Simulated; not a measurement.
# SiN3H5: geometry relaxation

The run: geometry relaxation of SiN3H5, SMILES N#N.[SiH3]N. Method and program: RKS PBE0-D4/def2-TZVP.

Figures and captions count atoms from 1; the log counts them from 0 in places.

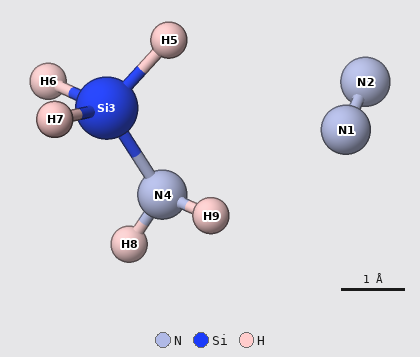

*The structure as given in the input (ball-and-stick view, seen at a tilt; atoms are numbered from 1 in the order of the input).*

### Input
```yaml
crystal:
  periodic: [false, false, false]
  atoms:
    - {symbol: N, position_ang: [0.367030, -0.524082, -2.643186]}
    - {symbol: N, position_ang: [0.211262, 0.392064, -3.253587]}
    - {symbol: Si, position_ang: [0.284411, 0.501251, 1.106733]}
    - {symbol: N, position_ang: [-0.756360, -0.625024, 0.267802]}
    - {symbol: H, position_ang: [1.279476, 1.028201, 0.108352]}
    - {symbol: H, position_ang: [-0.577259, 1.621733, 1.622948]}
    - {symbol: H, position_ang: [1.076728, -0.027561, 2.285850]}
    - {symbol: H, position_ang: [-1.574681, -0.986429, 0.765910]}
    - {symbol: H, position_ang: [-0.310707, -1.380153, -0.260921]}
basis:
  gaussian: {orbitals: def2-TZVP}
hamiltonian: {xc: pbe0, dispersion: d4}
relax: {f_tol: 0.005, max_steps: 200}
```

Machine: 4 threads of AMD EPYC, 15 GiB of memory available, shared host.

Run as:
```bash
dft run in.yaml --threads 4 --pin off --events-out ev --progress --plain --max-ram 9574MiB
```

### Log
```
Functional definition: PBE0
  name "PBE0"
  cite "Adamo & Barone, J. Chem. Phys. 110, 6158 (1999) doi:10.1063/1.478522"
  cite "Perdew, Burke & Ernzerhof, Phys. Rev. Lett. 77, 3865 (1996) doi:10.1103/PhysRevLett.77.3865"
  parent pbe
  parameter a = 0.25
  parameter kappa = 0.804
  parameter beta = 0.06672455060314922
  exchange = (1 - a)*pbe_x(kappa = kappa, mu = beta*pi^2/3) + a*exact_x
  correlation = pbe_c(beta = beta)
953 factors; their error is unknown
mean field evaluation 1: about -12416.9808 eV, gradient 5.9e1 eV
mean field evaluation 2: about -12409.2974 eV, gradient 7.9e1 eV
mean field evaluation 4: about -12423.3201 eV, gradient 2.9e0 eV
mean field evaluation 8: about -12423.3348 eV, gradient 2.3e-1 eV
mean field evaluation 16: about -12423.3839 eV, gradient 6.7e-5 eV
mean field -12423.38394146 eV, -456.5509389766 hartree, gradient 6.7e-5 eV, S^2 0.000000; 0 other end points of the search recorded, 0 dependent functions left out
the calculation of the forces begins
reference -12423.38397401 eV, -456.5509401727 hartree; 20, 20 occupied and 140, 140 virtual orbitals, 953 factors
relax step   1: F+E_penalty+E_count = -12423.48976287 eV  Δ(F+E_penalty+E_count) = +0.000e0 eV  max|allowed force component| = 2.744e0 eV/Å  Δτ_max = 0.0000 Å  (27 SCF iters, accepted)
these checks for a lower state are left out or cut short: starts, cluster_reference, orbital_swaps, neighbouring_geometries, increment
953 factors; their error is unknown
mean field -12423.45092687 eV, -456.5534006451 hartree, gradient 2.1e-5 eV, S^2 0.000000; 0 other end points of the search recorded, 0 dependent functions left out
[... from here on the field's lines of each further geometry are left out, up to the last ...]
relax step   2: F+E_penalty+E_count = -12423.55297462 eV  Δ(F+E_penalty+E_count) = -6.321e-2 eV  max|allowed force component| = 1.261e0 eV/Å  Δτ_max = 0.1908 Å  (36 SCF iters, accepted)
relax step   3: F+E_penalty+E_count = -12423.55629127 eV  Δ(F+E_penalty+E_count) = -3.317e-3 eV  max|allowed force component| = 1.198e0 eV/Å  Δτ_max = 0.0504 Å  (30 SCF iters, accepted)
relax step   4: F+E_penalty+E_count = -12423.56520312 eV  Δ(F+E_penalty+E_count) = -8.912e-3 eV  max|allowed force component| = 1.336e-1 eV/Å  Δτ_max = 0.0429 Å  (30 SCF iters, accepted)
relax step   5: F+E_penalty+E_count = -12423.56582605 eV  Δ(F+E_penalty+E_count) = -6.229e-4 eV  max|allowed force component| = 1.264e-2 eV/Å  Δτ_max = 0.0259 Å  (31 SCF iters, accepted)
relax step   6: F+E_penalty+E_count = -12423.56589265 eV  Δ(F+E_penalty+E_count) = -6.660e-5 eV  max|allowed force component| = 7.892e-2 eV/Å  Δτ_max = 0.0395 Å  (30 SCF iters, accepted)
relax step   7: F+E_penalty+E_count = -12423.56600780 eV  Δ(F+E_penalty+E_count) = -1.151e-4 eV  max|allowed force component| = 6.813e-2 eV/Å  Δτ_max = 0.0125 Å  (30 SCF iters, accepted)
relax step   8: F+E_penalty+E_count = -12423.56620777 eV  Δ(F+E_penalty+E_count) = -2.000e-4 eV  max|allowed force component| = 2.522e-3 eV/Å  Δτ_max = 0.0222 Å  (31 SCF iters, accepted)
relax step   9: F+E_penalty+E_count = -12423.56419461 eV  Δ(F+E_penalty+E_count) = +2.013e-3 eV  max|allowed force component| = 6.307e-1 eV/Å  Δτ_max = 0.1149 Å  (29 SCF iters, rejected (line search))
relax step  10: F+E_penalty+E_count = -12423.56642736 eV  Δ(F+E_penalty+E_count) = -2.196e-4 eV  max|allowed force component| = 1.646e-1 eV/Å  Δτ_max = 0.0562 Å  (30 SCF iters, accepted)
relax step  11: F+E_penalty+E_count = -12423.56654507 eV  Δ(F+E_penalty+E_count) = -1.177e-4 eV  max|allowed force component| = 1.388e-1 eV/Å  Δτ_max = 0.0179 Å  (30 SCF iters, accepted)
relax step  12: F+E_penalty+E_count = -12423.56681280 eV  Δ(F+E_penalty+E_count) = -2.677e-4 eV  max|allowed force component| = 1.732e-3 eV/Å  Δτ_max = 0.0165 Å  (31 SCF iters, accepted)
relax step  13: F+E_penalty+E_count = -12423.56706443 eV  Δ(F+E_penalty+E_count) = -2.516e-4 eV  max|allowed force component| = 1.585e-2 eV/Å  Δτ_max = 0.0418 Å  (30 SCF iters, accepted)
relax step  14: F+E_penalty+E_count = -12423.56031743 eV  Δ(F+E_penalty+E_count) = +6.747e-3 eV  max|allowed force component| = 8.452e-1 eV/Å  Δτ_max = 0.1525 Å  (36 SCF iters, rejected (line search))
relax step  15: F+E_penalty+E_count = -12423.56711865 eV  Δ(F+E_penalty+E_count) = -5.422e-5 eV  max|allowed force component| = 3.614e-2 eV/Å  Δτ_max = 0.0105 Å  (31 SCF iters, accepted)
relax step  16: F+E_penalty+E_count = -12423.56382583 eV  Δ(F+E_penalty+E_count) = +3.293e-3 eV  max|allowed force component| = 7.699e-1 eV/Å  Δτ_max = 0.0997 Å  (29 SCF iters, rejected (line search))
relax step  17: F+E_penalty+E_count = -12423.56712612 eV  Δ(F+E_penalty+E_count) = -7.472e-6 eV  max|allowed force component| = 5.330e-2 eV/Å  Δτ_max = 0.0034 Å  (32 SCF iters, accepted)
relax step  18: F+E_penalty+E_count = -12423.56711805 eV  Δ(F+E_penalty+E_count) = +8.070e-6 eV  max|allowed force component| = 1.994e-1 eV/Å  Δτ_max = 0.0491 Å  (29 SCF iters, rejected (line search))
relax step  19: F+E_penalty+E_count = -12423.56725313 eV  Δ(F+E_penalty+E_count) = -1.270e-4 eV  max|allowed force component| = 4.885e-2 eV/Å  Δτ_max = 0.0240 Å  (30 SCF iters, accepted)
relax step  20: F+E_penalty+E_count = -12423.56731916 eV  Δ(F+E_penalty+E_count) = -6.603e-5 eV  max|allowed force component| = 8.785e-2 eV/Å  Δτ_max = 0.0245 Å  (30 SCF iters, accepted)
relax step  21: F+E_penalty+E_count = -12423.56743399 eV  Δ(F+E_penalty+E_count) = -1.148e-4 eV  max|allowed force component| = 9.886e-2 eV/Å  Δτ_max = 0.0211 Å  (31 SCF iters, accepted)
relax step  22: F+E_penalty+E_count = -12423.56735381 eV  Δ(F+E_penalty+E_count) = +8.018e-5 eV  max|allowed force component| = 2.031e-1 eV/Å  Δτ_max = 0.0554 Å  (29 SCF iters, rejected (line search))
relax step  23: F+E_penalty+E_count = -12423.56762406 eV  Δ(F+E_penalty+E_count) = -1.901e-4 eV  max|allowed force component| = 5.140e-2 eV/Å  Δτ_max = 0.0272 Å  (30 SCF iters, accepted)
relax step  24: F+E_penalty+E_count = -12423.56775428 eV  Δ(F+E_penalty+E_count) = -1.302e-4 eV  max|allowed force component| = 5.280e-2 eV/Å  Δτ_max = 0.0268 Å  (31 SCF iters, accepted)
relax step  25: F+E_penalty+E_count = -12423.56779862 eV  Δ(F+E_penalty+E_count) = -4.434e-5 eV  max|allowed force component| = 1.366e-1 eV/Å  Δτ_max = 0.0410 Å  (30 SCF iters, accepted)
relax step  26: F+E_penalty+E_count = -12423.56790546 eV  Δ(F+E_penalty+E_count) = -1.068e-4 eV  max|allowed force component| = 5.628e-2 eV/Å  Δτ_max = 0.0126 Å  (30 SCF iters, accepted)
relax step  27: F+E_penalty+E_count = -12423.56802526 eV  Δ(F+E_penalty+E_count) = -1.198e-4 eV  max|allowed force component| = 1.498e-3 eV/Å  Δτ_max = 0.0113 Å  (32 SCF iters, accepted)
the calculation of the forces begins
reference -12423.46755419 eV, -456.5540116879 hartree; 20, 20 occupied and 140, 140 virtual orbitals, 953 factors
relax step  28: F+E_penalty+E_count = -12423.56812219 eV  Δ(F+E_penalty+E_count) = -9.692e-5 eV  max|allowed force component| = 4.220e-3 eV/Å  Δτ_max = 0.0231 Å  (31 SCF iters, accepted)
953 factors; their error is unknown
mean field evaluation 224: about -12423.4675 eV, gradient 2.9e-2 eV
```

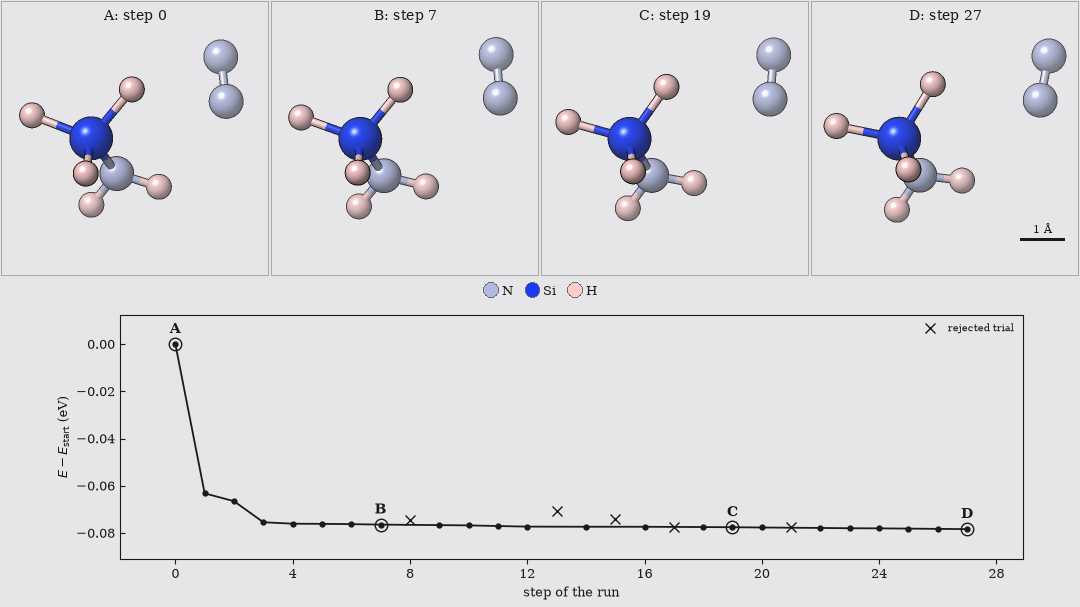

*Frames of the relaxation (ball-and-stick view, seen at a tilt) above the curves, on which the letters mark them (the first geometry is step 0 here and step 1 in the log).*

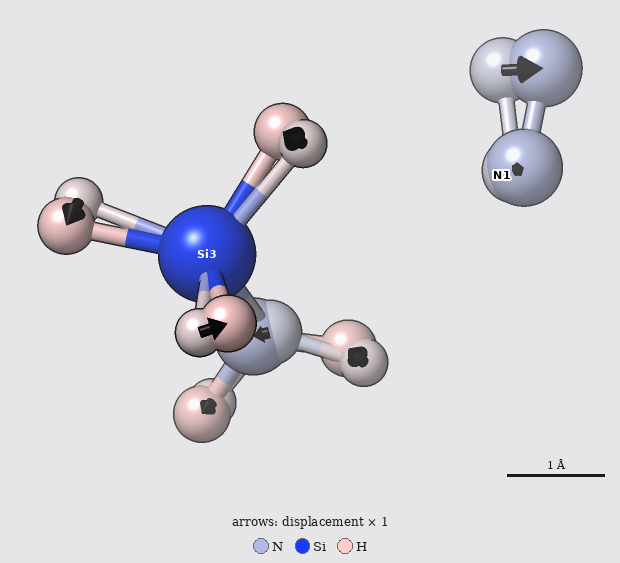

*Start (faint) and end (solid) with the displacements as black arrows, at true length (ball-and-stick view, seen at a tilt). The two geometries are laid on each other by the best rigid fit.*

After 27 geometry steps the energy has fallen by 0.078 eV. The largest force component goes from 2.7 to 0.0042 eV/Å. The line search rejected the trial steps at points 8, 13, 15, 17, 21 (counted from 0) and went back. The atom that moves furthest after the best rigid fit is N2 (0.44 Å). Largest moves by element: N 0.44 Å, H 0.35 Å, Si 0.05 Å. Among the contacts that change: Si3–N4 1.748 → 1.719 Å, N1–N2 1.112 → 1.089 Å, Si3–H7 1.516 → 1.494 Å, Si3–H5 1.505 → 1.486 Å. (Atoms are counted from 1 in the order of the input.)

```
mean field -12423.46752187 eV, -456.5540105000 hartree, gradient 2.0e-5 eV, S^2 0.000000; 1 other end points of the search recorded, 0 dependent functions left out
the calculation of the forces begins
reference -12423.46755419 eV, -456.5540116879 hartree; 20, 20 occupied and 140, 140 virtual orbitals, 953 factors
Total energy: -12423.56815451 eV, -456.5577086813 hartree
Atom 0 at     0.457606    -0.540421    -2.694664 Å, force    -0.001402    -0.002702     0.004220 eV/Å
Atom 1 at     0.543226     0.213509    -3.475992 Å, force     0.001799     0.002451    -0.003759 eV/Å
Atom 2 at     0.244974     0.515202     1.131538 Å, force     0.001525     0.000138     0.000882 eV/Å
Atom 3 at    -0.857614    -0.577934     0.393097 Å, force    -0.001097    -0.000786    -0.004033 eV/Å
Atom 4 at     0.985313     1.215934     0.050268 Å, force     0.000338     0.001520    -0.001123 eV/Å
Atom 5 at    -0.540085     1.488223     1.934408 Å, force    -0.000909     0.000813     0.001698 eV/Å
Atom 6 at     1.261240    -0.093440     2.041962 Å, force     0.001588    -0.000322    -0.000219 eV/Å
Atom 7 at    -1.564626    -1.026689     0.952608 Å, force    -0.003919    -0.000938     0.003994 eV/Å
Atom 8 at    -0.530134    -1.194383    -0.333323 Å, force     0.002076    -0.000174    -0.001661 eV/Å
Dipole moment:    -0.078386    -0.267034    -0.040781 e Å
```

### Trajectory as extended XYZ (Å, eV, eV/Å), 11 of the 28 frames kept, from step=1 to step=28
```
9
Properties=species:S:1:pos:R:3:forces:R:3 step=1 energy=-12423.48976
N     0.3670   -0.5241   -2.6432   -0.4420   2.7437  -1.8777
N     0.2113    0.3921   -3.2536    0.4647  -2.7420   1.8218
Si    0.2844    0.5013    1.1067   -0.1352  -0.0622  -0.1230
N    -0.7564   -0.6250    0.2678    0.1426  -0.3154   0.3462
H     1.2795    1.0282    0.1084   -0.2311  -0.1312   0.2148
H    -0.5773    1.6217    1.6229    0.1798  -0.2647  -0.1232
H     1.0767   -0.0276    2.2858   -0.2240   0.0629  -0.3045
H    -1.5747   -0.9864    0.7659    0.5341   0.2310  -0.3013
H    -0.3107   -1.3802   -0.2609   -0.2890   0.4779   0.3468
9
Properties=species:S:1:pos:R:3:forces:R:3 step=4 energy=-12423.56520
N     0.4446   -0.4952   -2.7372    0.0313  -0.1336   0.0835
N     0.2301    0.4030   -3.3130   -0.0292   0.1326  -0.0896
Si    0.2745    0.4992    1.1121   -0.0009  -0.0310   0.0008
N    -0.7607   -0.6381    0.3412   -0.0169  -0.0655  -0.0126
H     1.2326    0.9985    0.0927    0.0012   0.0230   0.0048
H    -0.5706    1.6044    1.6311    0.0039   0.0232  -0.0035
H     1.0752   -0.0235    2.2588    0.0168   0.0040   0.0122
H    -1.5729   -0.9769    0.8334    0.0253   0.0055  -0.0253
H    -0.3529   -1.3715   -0.2193   -0.0313   0.0418   0.0297
9
Properties=species:S:1:pos:R:3:forces:R:3 step=6 energy=-12423.56589
N     0.4184   -0.5090   -2.7479   -0.0108   0.0778  -0.0525
N     0.2793    0.3868   -3.3527    0.0131  -0.0789   0.0508
Si    0.2722    0.4975    1.1246    0.0110   0.0377   0.0004
N    -0.7632   -0.6397    0.3564    0.0042   0.0324  -0.0011
H     1.2092    1.0278    0.0993   -0.0078  -0.0153   0.0056
H    -0.5701    1.5972    1.6645    0.0017  -0.0185   0.0024
H     1.0992   -0.0248    2.2542   -0.0064  -0.0033  -0.0066
H    -1.5759   -0.9853    0.8391   -0.0208  -0.0091   0.0205
H    -0.3692   -1.3505   -0.2376    0.0159  -0.0229  -0.0195
9
Properties=species:S:1:pos:R:3:forces:R:3 step=9 energy=-12423.56420 accepted=F
N     0.4384   -0.5240   -2.7367   -0.0550   0.6300  -0.5114
N     0.3653    0.3220   -3.4271    0.0557  -0.6307   0.5132
Si    0.2604    0.5067    1.1341    0.0255   0.0116   0.0303
N    -0.7999   -0.6097    0.3670   -0.0382  -0.1375  -0.0217
H     1.1367    1.0909    0.0835   -0.0183  -0.0043   0.0252
H    -0.5682    1.5662    1.7710    0.0271  -0.0267  -0.0184
H     1.1517   -0.0580    2.1962   -0.0301   0.0224  -0.0403
H    -1.5657   -1.0078    0.8920    0.0950   0.0413  -0.0744
H    -0.4187   -1.2863   -0.2802   -0.0617   0.0939   0.0976
9
Properties=species:S:1:pos:R:3:forces:R:3 step=12 energy=-12423.56681
N     0.4373   -0.5151   -2.7298    0.0003  -0.0008   0.0000
N     0.3431    0.3306   -3.4098    0.0012  -0.0006  -0.0003
Si    0.2636    0.5042    1.1308   -0.0015  -0.0011  -0.0009
N    -0.7912   -0.6170    0.3637    0.0007   0.0015   0.0007
H     1.1510    1.0793    0.0868   -0.0008   0.0011   0.0000
H    -0.5673    1.5702    1.7480    0.0001  -0.0008   0.0017
H     1.1416   -0.0517    2.2042    0.0011   0.0003  -0.0009
H    -1.5697   -0.9997    0.8758   -0.0003  -0.0001   0.0009
H    -0.4086   -1.3008   -0.2697   -0.0010   0.0005  -0.0012
9
Properties=species:S:1:pos:R:3:forces:R:3 step=15 energy=-12423.56712
N     0.4458   -0.5271   -2.7290    0.0015  -0.0361   0.0329
N     0.3798    0.3075   -3.4252   -0.0010   0.0356  -0.0314
Si    0.2595    0.5074    1.1333    0.0019  -0.0059  -0.0013
N    -0.8041   -0.6081    0.3702    0.0004   0.0079  -0.0035
H     1.1178    1.1094    0.0799   -0.0043   0.0010   0.0026
H    -0.5645    1.5546    1.7912    0.0014  -0.0038  -0.0020
H     1.1674   -0.0622    2.1741    0.0004   0.0025  -0.0005
H    -1.5697   -1.0047    0.8906   -0.0030  -0.0003   0.0052
H    -0.4321   -1.2767   -0.2852    0.0026  -0.0008  -0.0020
9
Properties=species:S:1:pos:R:3:forces:R:3 step=17 energy=-12423.56713
N     0.4454   -0.5255   -2.7279    0.0029  -0.0533   0.0470
N     0.3814    0.3061   -3.4278   -0.0023   0.0525  -0.0456
Si    0.2594    0.5072    1.1333    0.0024  -0.0032  -0.0002
N    -0.8047   -0.6079    0.3705    0.0009   0.0061  -0.0043
H     1.1171    1.1096    0.0797   -0.0040   0.0007   0.0022
H    -0.5642    1.5543    1.7920    0.0013  -0.0035  -0.0014
H     1.1680   -0.0625    2.1736    0.0003   0.0020  -0.0007
H    -1.5698   -1.0048    0.8915   -0.0032  -0.0006   0.0052
H    -0.4328   -1.2765   -0.2850    0.0018  -0.0008  -0.0022
9
Properties=species:S:1:pos:R:3:forces:R:3 step=20 energy=-12423.56732
N     0.4404   -0.5213   -2.7171   -0.0015   0.0862  -0.0801
N     0.4181    0.2847   -3.4505    0.0030  -0.0878   0.0806
Si    0.2566    0.5081    1.1340    0.0086   0.0032   0.0074
N    -0.8153   -0.6020    0.3758   -0.0044  -0.0123  -0.0080
H     1.0937    1.1279    0.0740   -0.0040   0.0030  -0.0011
H    -0.5608    1.5422    1.8199    0.0015   0.0000  -0.0003
H     1.1865   -0.0690    2.1512   -0.0018  -0.0001  -0.0006
H    -1.5690   -1.0093    0.9057    0.0034   0.0025  -0.0006
H    -0.4504   -1.2613   -0.2932   -0.0047   0.0053   0.0027
9
Properties=species:S:1:pos:R:3:forces:R:3 step=23 energy=-12423.56762
N     0.4495   -0.5374   -2.7124   -0.0006   0.0512  -0.0448
N     0.4559    0.2643   -3.4504    0.0011  -0.0514   0.0456
Si    0.2526    0.5111    1.1330    0.0073   0.0047   0.0041
N    -0.8304   -0.5920    0.3794   -0.0024  -0.0109  -0.0006
H     1.0579    1.1589    0.0647   -0.0062  -0.0008   0.0044
H    -0.5545    1.5257    1.8602    0.0048  -0.0068  -0.0043
H     1.2122   -0.0792    2.1150   -0.0058   0.0026  -0.0057
H    -1.5663   -1.0160    0.9216    0.0097   0.0039  -0.0101
H    -0.4771   -1.2354   -0.3113   -0.0078   0.0077   0.0115
9
Properties=species:S:1:pos:R:3:forces:R:3 step=25 energy=-12423.56780
N     0.4514   -0.5386   -2.6971    0.0109   0.1361  -0.1361
N     0.5129    0.2315   -3.4666   -0.0098  -0.1366   0.1353
Si    0.2476    0.5139    1.1317    0.0058   0.0020  -0.0015
N    -0.8482   -0.5826    0.3862    0.0011  -0.0095   0.0075
H     1.0128    1.1956    0.0541   -0.0102  -0.0048   0.0133
H    -0.5470    1.5027    1.9076    0.0118  -0.0136  -0.0092
H     1.2441   -0.0898    2.0688   -0.0132   0.0088  -0.0109
H    -1.5644   -1.0231    0.9417    0.0140   0.0053  -0.0163
H    -0.5094   -1.2098   -0.3265   -0.0102   0.0123   0.0178
9
Properties=species:S:1:pos:R:3:forces:R:3 step=28 energy=-12423.56812
N     0.4576   -0.5404   -2.6947   -0.0014  -0.0027   0.0042
N     0.5432    0.2135   -3.4760    0.0018   0.0025  -0.0038
Si    0.2450    0.5152    1.1315    0.0015   0.0001   0.0009
N    -0.8576   -0.5779    0.3931   -0.0011  -0.0008  -0.0040
H     0.9853    1.2159    0.0503    0.0003   0.0015  -0.0011
H    -0.5401    1.4882    1.9344   -0.0009   0.0008   0.0017
H     1.2612   -0.0934    2.0420    0.0016  -0.0003  -0.0002
H    -1.5646   -1.0267    0.9526   -0.0039  -0.0009   0.0040
H    -0.5301   -1.1944   -0.3333    0.0021  -0.0002  -0.0017
```

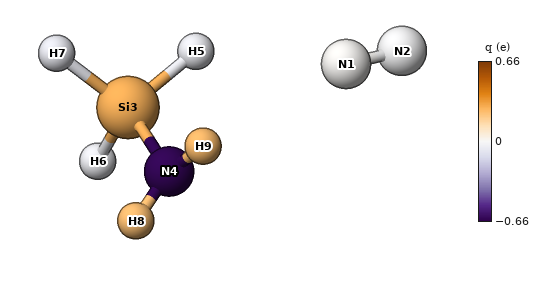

*Mulliken charges, as the colour of each atom (ball-and-stick view, seen at a tilt; atoms are numbered from 1 in the order of the input; Mulliken charges depend strongly on the basis).*

By element: N −0.63 to +0.01, Si +0.28 and H −0.05 to +0.24 e.

### Summary

| quantity | value |
| --- | --- |
| outcome | converged |
| total energy | −12423.5682 eV |
| mean-field energy | −12423.4676 eV |
| dispersion energy | −0.1006 eV |
| SCF solution under orbital rotations | stable |
| largest force (length of the vector) at the end | 0.006 eV/Å |
| dipole moment | 1.35 D |
| wall time | 19 s (CPU time 67 s) |
| peak memory | 0.33 GiB |
